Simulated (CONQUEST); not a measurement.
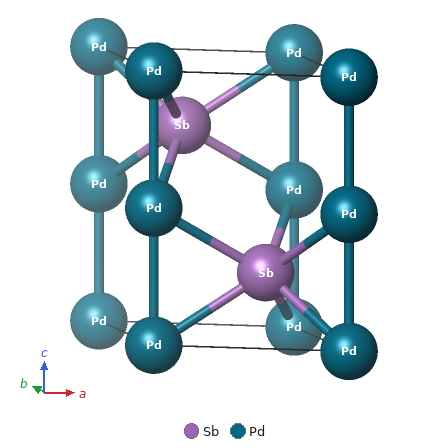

System: SbPd, space group P6_3/mmc (No. 194). The picture shows the conventional cell.

The given structure:
```yaml
crystal:
  lattice:
    - [4.07530, 0.00000, 0.00000]
    - [0.00000, 5.59100, 0.00000]
    - [0.00000, 0.00000, 7.05863]
  atoms:
    - { symbol: Sb, position: [0.00000, 0.75000, 0.33333] }
    - { symbol: Sb, position: [0.50000, 0.75000, 0.83333] }
    - { symbol: Sb, position: [0.00000, 0.25000, 0.66667] }
    - { symbol: Sb, position: [0.50000, 0.25000, 0.16667] }
    - { symbol: Pd, position: [0.00000, 0.50000, 0.00000] }
    - { symbol: Pd, position: [0.50000, 0.50000, 0.50000] }
    - { symbol: Pd, position: [0.00000, 0.00000, 0.00000] }
    - { symbol: Pd, position: [0.50000, 0.00000, 0.50000] }
```

Calculation (CONQUEST 1.3): DFT in numerical atomic orbitals with pseudopotentials, no spin polarisation; energies at scaled volumes of the given cell, shape and fractions fixed, counted from the fit's minimum, third-order Birch-Murnaghan fit. Level: PBEsol.

- k mesh: 7×5×4
- occupations: Fermi–Dirac
- smearing width: 0.05 eV
- potentials: PseudoDojo NC PBEsol
- program settings: basis DZP, grid points 40,60,72

Describe the result: the energy and pressure against volume. The volume takes the values 18.90, 19.30, 19.70, 20.10, 20.51, 20.91, 21.31 Å³/atom.

A third-order Birch–Murnaghan fit gives V0 = 20.58 Å³/atom, B0 = 122 GPa and B′ = 4.8. The energy is 62.14 meV/atom at volume 18.90 Å³/atom and 9.17 meV/atom at 21.31 Å³/atom; the lowest computed point is at volume 20.51 Å³/atom (0.07 meV/atom), and no other minimum shows. The pressure falls from 12.96 GPa at volume 18.90 Å³/atom to −3.84 GPa at 21.31 Å³/atom, and changes sign near 20.57 Å³/atom.

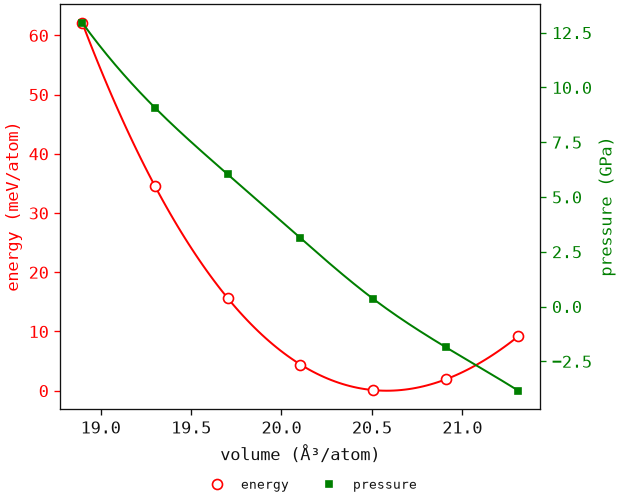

Keep in mind: shape and atomic fractions are frozen while scaling, which makes layered, chain and framework solids too stiff.

The PBEsol equation of state behind this took 23 min on one thread of Intel Xeon Platinum 8259CL (Skylake/Cascade Lake). The host was shared with other jobs, which can slow a run.
